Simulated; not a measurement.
# Formation energy of H_i in MgS

An H interstitial, placed at a bond centre next to S (H_i) in MgS (Fm3̄m), in a supercell of 54 atoms. The total energies were computed with PBEsol. Formation energies are given with chemical potentials of the pure elements. Each straight piece belongs to one charge state, whose charge is the slope; dots mark the transition levels.

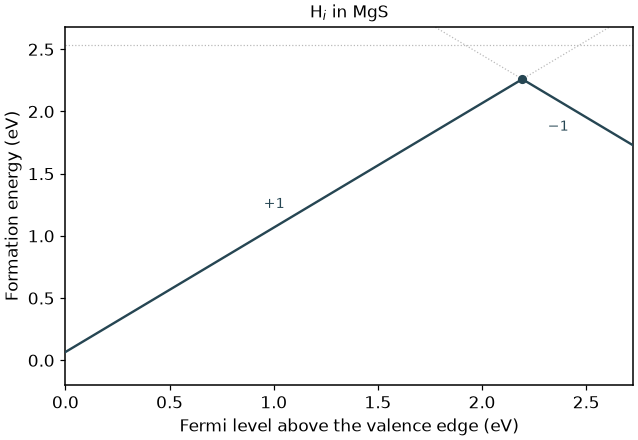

As the Fermi level rises through the gap, the lowest state goes +1 → −1. The transition level is ε(+1/−1) = 2.19 eV, counted from the valence edge. 0 is never the lowest state: the defect goes from +1 straight to −1, which is called negative-U behaviour.

| charge state | formation energy at the valence edge (eV) | at the conduction edge (eV) |
| --- | --- | --- |
| +1 | 0.07 | 2.79 |
| 0 | 2.54 | 2.54 |
| −1 | 4.45 | 1.73 |

Charge states from +1 to −1 were run. Only this site was run; in some charge states another one may be lower. The corrections for finite cell size reach 0.17 eV. PBEsol gives a gap of 2.73 eV, probably less than the measured one, and it can misplace deep levels by several tenths of an eV. The chemical potential of H is that of the pure element; where a compound with the host's elements holds it more firmly, the true limit is lower, which raises all these energies alike and leaves the levels alone.

Wall times in the study that this comes from, which may hold more runs than are used here, all on 4 threads of Arm Neoverse V1, shared host:

| run | level | formula | atoms | charge | k-mesh | cutoff | runs | wall time |
| --- | --- | --- | --- | --- | --- | --- | --- | --- |
| relaxation of atoms | PBEsol | Mg27HS27 | 55 | -1 | 1×1×1 | 420 eV | 1 | 2.7 min |
| relaxation of atoms | PBEsol, spin-polarised | Mg27HS27 | 55 | 0 | 1×1×1 | 420 eV | 1 | 5.6 min |
| relaxation of atoms | PBEsol | Mg27HS27 | 55 | +1 | 1×1×1 | 420 eV | 1 | 1.7 min |
| SCF and bands | PBEsol | MgS | 2 | 0 | 3×3×3 | 420 eV | 1 | 1.2 s |
| SCF, from a saved state | PBEsol | Mg27HS27 | 55 | -1 | 2×2×2 | 420 eV | 1 | 91 s |
| SCF, from a saved state | PBEsol, spin-polarised | Mg27HS27 | 55 | 0 | 2×2×2 | 420 eV | 2 | 2.6 to 2.8 min each |
| SCF and fields at the nuclei, from a saved state | PBEsol, spin-polarised | Mg27HS27 | 55 | 0 | 2×2×2 | 420 eV | 1 | 3.5 min |
| SCF, from a saved state | PBEsol | Mg27HS27 | 55 | +1 | 2×2×2 | 420 eV | 1 | 85 s |
| SCF and bands | PBEsol | MgS | 2 | 0 | 6×6×6 | 420 eV | 1 | 1.2 s |
| place-levels (post-processing) | PBEsol | Mg27HS27 | 55 | 0 | – | – | 1 | 0.3 s |

Each time is that of one step. Some steps read the files of earlier runs, which need not all be listed here.
